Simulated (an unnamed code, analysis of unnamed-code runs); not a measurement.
# Charge state 0 of V_Si-V_C (Si site 2) axial in SiC (P6_3mc), part 2 of 2

Aim: the structure, spin and electronic states of V_Si-V_C (Si site 2) axial in SiC (P6_3mc) with charge 0. The model is a cell of 96 host atoms with 1 Si and 1 C taken out.

unnamed code; plane-wave PAW DFT, PBE; relaxation and single points of a defect supercell.

So far: The structure; Relaxing the atoms, PBE.

### Step 3. Single point

Level of this step: plane-wave PAW DFT, PBE; single point of a neutral defect supercell on the structure relaxed with PBE (unnamed code).

This run also reports how far each state near the gap is spread, and the spin density at the nuclei.

Contents of q0_M2.point/input.yaml:

```yaml
crystal:
  checkpoint: "../q0_M2.relax_smeared.run"
  host: checkpoint
basis:
  ecutwfc: 420
  xc_grid: 2
hamiltonian:
  xc: pbe
kpoints:
  mp_grid: { grid: [1, 1, 1] }
magnetization:
  spin_polarized: true
  initial_magnetization: 2
  spin_locking: { lock_magnetization: hard }
scf:
  occupations: { method: fermi_dirac, width: 0.01 }
  max_iter: 60
output:
  forces: true
  eigenvalues: true
  charged_corrections:
    epsilon: [7.02, 7.02, 7.32]
    static_epsilon: [10.34, 10.34, 11.03]
    defect_position: [0.666667, 0.5, 0.843928]
  eigenstates: { localisation: true }
  populations: true
  efg: {}
  band_densities: [{ bands: [v1, v1] }, { bands: [c1, c1] }]
  write_density: true
  write_potential: true
  volumetric_format: npy
  elf: true
checkpoint:
  read: "../q0_M2.relax_smeared.run"
  write: "../q0_M2.point.run"
  compress: false
  write_wavefunctions: false
  write_every: 100000
```

On the command line:

```
dft run input.yaml --threads 4 --pin off --max-ram 14131MiB --backend cpu --events-out ev --progress --plain --runs-dir out
```

Numbers of over 12 decimals in the logs are rounded to 6 here.

The log of the run:

```text
[...]
Warning: the atoms were moved onto the symmetric positions of the space group found under crystal.symmetry.tolerance 1.0e-5 (fractional; [...]
Warning: at least one further symmetry operation maps every atom of the structure, as the run holds it, onto an atom to within 4.01e-5 (fractional), and is not used: no operation is sought that the atoms, as the run holds them, miss by more than 2.00e-5, [...]
Warning: checkpoint.read: the run can stay near the saved state's solution: 35 site(s) moved relative to the saved geometry (max |Δs| = 7.562e-6 fractional); [...]
crystal.checkpoint: the structure is that of <dir>, a `relax` run, at its step 6: its result, under pbe at a charge of 0 e; 94 atoms read, 0 with a starting moment; crystal.structure_sha256 for this input is
[...]
Crystal: 94 atoms, lattice volume = 1007.781 Å³
Basis set: ecut = 420 eV, 19671 PW (Γ), exchange–correlation on 144×144×144 points (8 copies of the dense FFT grid, shifted against one another)
Bands: 283, of which v1, the nominal top of the filled ones, is band 188 counted from 1 (187 counted from 0)
Symmetry: 2 space group operations
[...]
k-points: 1
[...]
Starting moments: Σ|m| = 2 μB on 94 of 94 sites; this step starts from the density that it was given
[...]
iter 1 solved again at ethr=9.52e-8 eV; its pass at ethr=3.10e-3 eV (dr2=3.58e-4 eV) is discarded
SCF iter   1: F=—  HF=-41688.593642 eV  |F-HF|=—  |Δ(HF+E_count)|=         —  Δρ=1.42e-6 (↑1.42e-6 ↓1.42e-6)  dr2=9.56e-9  dr2_m=1.68e-8  M=2.000 μB ∫|m|=2.170 μB  β_m=0.30  ethr=9.52e-8  ⟨swp⟩=8.0  Hψ=4950  notcnv=0
eigensolver tolerance schedule: the retry pair's looser diagonalisation over-reported the residual by 37467.44 of it (diagonalisation noise at an unbounded share of the residual, at the tolerance the schedule requests for it); [...]
[...]
SCF iter   2: F=—  HF=-41688.594600 eV  |F-HF|=—  |Δ(HF+E_count)|=   9.58e-4  Δρ=9.81e-7 (↑9.78e-7 ↓9.81e-7)  dr2=3.65e-9  dr2_m=8.24e-9  M=2.000 μB ∫|m|=2.170 μB  β_m=0.54  ethr=2.54e-12  ⟨swp⟩=12.5  Hψ=4470  notcnv=0
SCF iter   3: F=-41688.594600 eV  HF=-41688.594600 eV  |F-HF|=1.10e-9  |Δ(HF+E_count)|=   1.28e-8  Δρ=3.17e-7 (↑3.17e-7 ↓3.15e-7)  dr2=1.71e-9  dr2_m=6.50e-10  M=2.000 μB ∫|m|=2.170 μB  ethr=1.00e-12  ⟨swp⟩=7.0  Hψ=2426  notcnv=0
SCF 1 converged in 3 iterations: F = -41688.594600 eV  dr2 = 1.71e-9
[...]
SCF converged after 3 iterations
Magnetization: 2.0000 μB (189.0000 up, 187.0000 down)
Absolute magnetization: 2.1729 μB (∫|ρ↑−ρ↓|, with the PAW one-centre terms)
[...]
Per-site moments (μB) at R_I (Å): [(-0.000164658, 0.781683), (-0.000164642, 0.781684), (8.808056525234245e-5, 0.780552), [... 91 left out ...]
Free energy (F): -41688.594600 eV
[...]
Internal energy: -41688.594600 eV  (E = F + TS)
E sigma→0 (E₀):  -41688.594600 eV
Fermi energy:    9.984444 (↑ 10.327279, ↓ 9.813478) eV
[...]
--- Forces (eV/Å), atoms counted from 1 ---
  atom   1  Si     0.00032370     0.00003959     0.00041742
  atom   2  Si    -0.00017341     0.00013515     0.00040139
  [... 6 atoms left out ...]
  atom   9  Si    -0.00089261     0.00194794    -0.00073928
  [... 14 atoms left out ...]
  atom  24  C      0.00163999     0.00241659     0.00028115
  [... 34 atoms left out ...]
  atom  59  Si    -0.00235224     0.00135806     0.00093402
  [... 5 atoms left out ...]
  atom  65  C     -0.00083361     0.00048129     0.00269543
  [... 4 atoms left out ...]
  atom  70  C     -0.00136138     0.00184464     0.00025053
  [... 10 atoms left out ...]
  atom  81  Si     0.00135309    -0.00008902     0.00098077
  [... 1 atom left out ...]
  atom  83  Si     0.00075364    -0.00112730     0.00098077
  [... 3 atoms left out ...]
  atom  87  C      0.00110820     0.00042734     0.00266403
  [... 1 atom left out ...]
  atom  89  C      0.00018401    -0.00117340     0.00266403
  [... 3 atoms left out ...]
  atom  93  C      0.00314094     0.00021762     0.00020750
  [... 1 atom left out ...]
  max |Σ_I F_I| component: 1.18e-5 eV/Å
--- PAW observables at the nuclei: V_zz in 10²¹ V/m², potentials from the cell's mean, atoms counted from 1 ---
  [... 16 lines on atoms farther from the defect left out ...]
  atom   9  Si V_zz =    -2.170030   η = 0.3471   by run symmetry: allowed
            electrostatic potential = -1361.773062 V   contact ρ = 12806.939582 e/Å³   contact ρ_s (e/Å³): all electrons -0.096518, valence -0.094228
  [... 28 lines on atoms farther from the defect left out ...]
  atom  24  C  V_zz =    +0.851312   η = 0.4003   by run symmetry: allowed
[...]
atom  59  Si V_zz =    +6.280232   η = 0.0102   by run symmetry: allowed
[...]
atom  65  C  V_zz =    +1.993414   η = 0.1018   by run symmetry: allowed
[...]
atom  70  C  V_zz =    +0.850838   η = 0.4008   by run symmetry: allowed
[...]
atom  81  Si V_zz =    +6.272301   η = 0.0100   by run symmetry: allowed
[...]
atom  83  Si V_zz =    +6.272301   η = 0.0100   by run symmetry: allowed
[...]
atom  87  C  V_zz =    +1.993684   η = 0.1018   by run symmetry: allowed
[...]
atom  89  C  V_zz =    +1.993684   η = 0.1018   by run symmetry: allowed
[...]
atom  93  C  V_zz =    +0.851163   η = 0.4004   by run symmetry: allowed
[...]
--- Band table (eV) ---
[...]
--- Löwdin populations: 94 sites ---
  site symbol       q [e]    m [muB]
     0     Si      2.9389    -0.0011
     1     Si      2.9389    -0.0011
  [... 6 atoms left out ...]
     8     Si      2.9396    -0.0098
  [... 14 atoms left out ...]
    23      C      4.9546     0.0042
  [... 34 atoms left out ...]
    58     Si      3.1467     0.0065
  [... 5 atoms left out ...]
    64      C      4.8661     0.5303
  [... 4 atoms left out ...]
    69      C      4.9546     0.0042
  [... 10 atoms left out ...]
    80     Si      3.1469     0.0065
  [... 1 atom left out ...]
    82     Si      3.1469     0.0065
  [... 3 atoms left out ...]
    86      C      4.8661     0.5303
  [... 1 atom left out ...]
    88      C      4.8661     0.5303
  [... 3 atoms left out ...]
    92      C      4.9546     0.0042
  [... 1 atom left out ...]
  spilling = 0.009910 (of n_electrons = 376.000000)
--- Band densities, each state counted as filled ---
  window                                       electrons  max residual (eV)  cut levels
  bands: [v1, v1]                    1.000000 + 1.000000             1.0e-4           2
  bands: [c1, c1]                    1.000000 + 1.000000             1.0e-4           2
```

Wall time 31 s (4 threads of Arm Neoverse V2, shared host); peak memory 1.8 GiB; 2 min of CPU time.

Reading the cycles: dr2 is the Hartree energy of the density residual (eV), the measure of convergence; HF is the Harris–Foulkes estimate of the energy, which meets the free energy F at convergence.

States next to the filling edge at the first k-point, on the run's own zero (eigenstates.tsv). The participation number counts the atoms that a state is spread over, of 94; bands count from 0.

```
spin  band  energy (eV)  occupation  participation  largest share on  share
down   181        8.415        1.00           45.1               C88   0.05
down   182        8.415        1.00           45.1               C18   0.05
down   183        8.899        1.00           53.0               C91   0.04
down   184        8.899        1.00           53.0               C67   0.04
down   185        8.966        1.00           71.9               C18   0.02
down   186        9.227        1.00           11.8               C65   0.16
down   187       10.407        0.00            6.3               C65   0.36
down   188       10.407        0.00            6.3               C87   0.27
down   189       11.118        0.00           23.7              Si59   0.14
down   190       11.119        0.00           23.8              Si81   0.12
down   191       11.322        0.00           67.9               Si4   0.02
  up   183        8.640        1.00           20.9               C65   0.11
  up   184        8.844        1.00           49.9               C91   0.04
  up   185        8.844        1.00           49.9               C67   0.04
  up   186        8.952        1.00           70.0               C13   0.02
  up   187        9.562        1.00            7.0               C65   0.34
  up   188        9.562        1.00            7.0               C87   0.26
  up   189       11.093        0.00           19.3              Si59   0.16
  up   190       11.093        0.00           19.3              Si81   0.14
  up   191       11.316        0.00           68.5               Si4   0.02
  up   192       11.441        0.00           33.6              Si59   0.12
  up   193       11.441        0.00           33.6              Si81   0.09
```

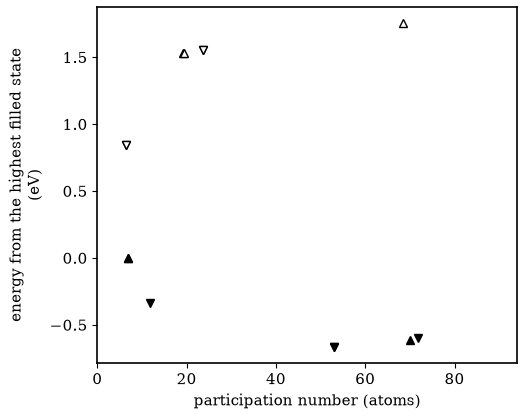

States next to the filling edge at the first k-point: energy against spread. Filled marks are occupied, open marks empty; triangles up and down are the spins.

Under PBE at the zone centre alone, the highest filled state is spin up, spread over 7 of 94 atoms, and the lowest empty one, 0.85 eV above it, is spin down, spread over 6 of 94 atoms.

Valence electrons by atom (Löwdin), nearest atoms first, with the excess over far atoms of the same element, which can also hold differences between inequivalent host sites (the log counts sites from 0):

```
atom  distance from the centre (Å)  electrons  excess
Si81                          2.40      3.147   0.199
Si59                          2.41      3.147   0.199
Si83                          2.41      3.147   0.199
 C87                          2.51      4.866  -0.108
 C65                          2.51      4.866  -0.108
 C89                          2.52      4.866  -0.108
 C24                          3.20      4.955  -0.019
 C93                          3.20      4.955  -0.019
```

The largest moments in the atoms' spheres: C89 0.28, C87 0.28, C65 0.28, C16 0.03, C42 0.03, C41 0.03 μB.

Contact couplings A = (2/3) μ0 ge μB gN μN ρs / (2S h), for each element's most abundant magnetic isotope:

```
atom  isotope  distance from the centre (Å)  contact spin density (e/Å³)  A (MHz)
 C65      13C                          2.51                        0.648     54.0
 C87      13C                          2.51                        0.648     54.0
 C89      13C                          2.52                        0.648     54.0
Si73     29Si                          3.89                       -0.146      9.6
Si75     29Si                          3.90                       -0.146      9.6
Si50     29Si                          3.89                       -0.146      9.6
 Si9     29Si                          3.21                      -0.0965      6.4
Si31     29Si                          3.22                      -0.0965      6.4
Si79     29Si                          3.21                      -0.0965      6.4
Si80     29Si                          3.22                      -0.0965      6.4
```

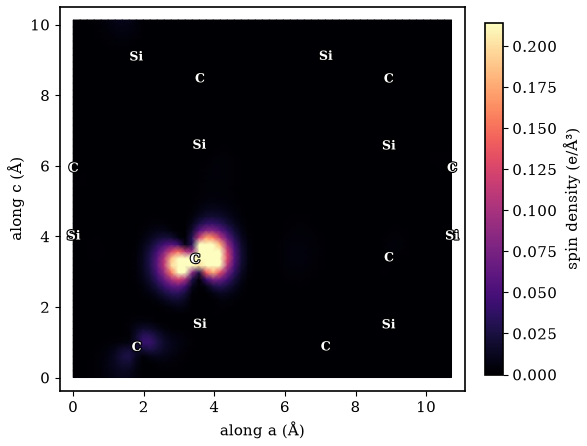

Spin density in the ac plane at fractional y = 0.500, through the centre, with atoms of Si and C within 0.45 Å of it.

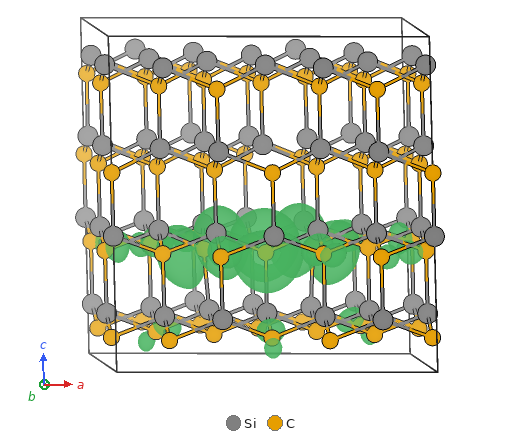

Surface of spin density = 0.015 e/Å³, which holds about 70 % of the integral of its size.

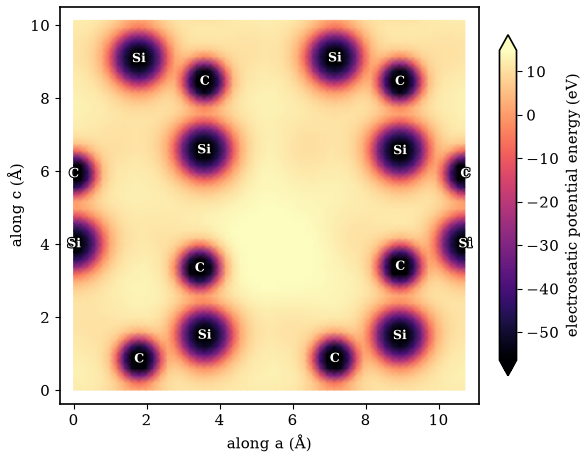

Electrostatic potential energy in the ac plane at fractional y = 0.500, through the centre, with atoms of Si and C within 0.45 Å of it. With pseudopotentials it is smooth inside the atoms' cores, unlike the true potential.

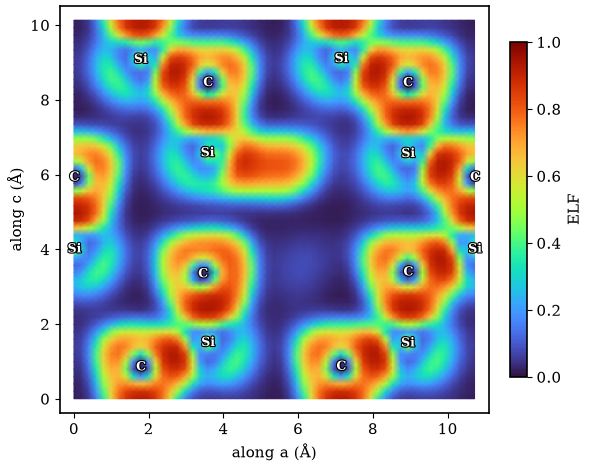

ELF in the ac plane at fractional y = 0.500, through the centre, with atoms of Si and C within 0.45 Å of it. It is the smooth field of the valence electrons, not physical close to the nuclei.

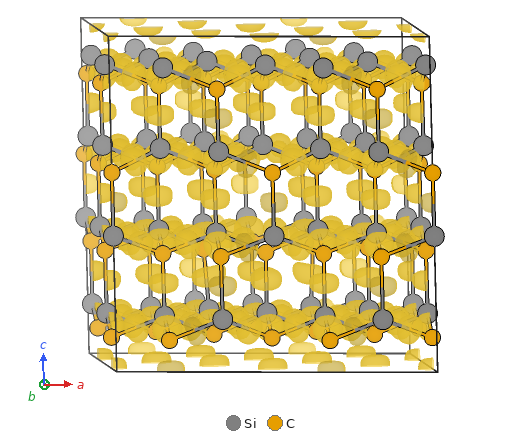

Surface of ELF = 0.85.

From the caveats of place-levels on the PBE run of this state at the zone centre alone, each cut to its opening words:

- charge 0 (2 μB): its only k-point is the zone centre, where a defect's energies can be off by tenths of an eV or more
- charge 0 (2 μB): the far atoms show a dipole or second moment of the defect's charge, for which the correction takes or leaves out 0.105 eV: further moments aren't read, and [...]
- charge 0 (2 μB): flagged: stability check not made

### Step 4. What came out

```
charge                                                                 : 0
total moment                                                           : 2.00 μB, locked in the input
energy gained in the first finished relaxation of this state as set up : 3.29 eV, from the randomly displaced start
largest displacement from the ideal sites                              : 0.13 Å
atoms nearest to the centre                                            : Si 2.40, Si 2.41, Si 2.41, C 2.51, C 2.51, C 2.52 Å
highest filled state at the first k-point                              : spin up, spread over 7 of 94 atoms
lowest empty state at the first k-point                                : 0.85 eV above it, spin down, spread over 6 of 94 atoms
largest contact hyperfine coupling                                     : 54 MHz (13C, C65)
```

**Reading.** At charge 0 the cell relaxes by 3.29 eV from its start (a figure that depends in part on that start) in its first finished relaxation; after the last one (PBE) atoms stand up to 0.13 Å from the ideal sites; at the first k-point the highest filled state is spread over 7 of 94 atoms and the lowest empty one lies 0.85 eV above it. place-levels (PBE) holds charge 0 at 2 μB, and puts (+1/0) at 0.58 eV and (0/−1) at 1.56 eV above the valence top, with a gap of 2.22 eV. The energy fell by 3.290 eV from the randomly displaced start; against the sites as typed, C89 ends farthest off, by 0.13 Å, once the mean shift is taken out. Keep in mind: sampling at the zone centre alone can move energies of charged and open-shell states by tenths of an eV or more in cells of this size; PBE makes the gap too small and tends to spread out bound carriers.

[Logs are printed without paths, hosts, clocks, repeated set-up lines and the standing remarks that a program may print on its own settings, such as how far it seeks lower states.]

[Hosts, paths, dates, database ids (printed as entryN), source tags and the programs' standing remarks are cut or masked in the printed files.]

[A defect's name tells the site on which it was built; relaxed atoms can leave that site.]

[For some hosts the program warned that the k-mesh of the response run may be too coarse for force constants and the static dielectric constant; such warnings are not shown here.]
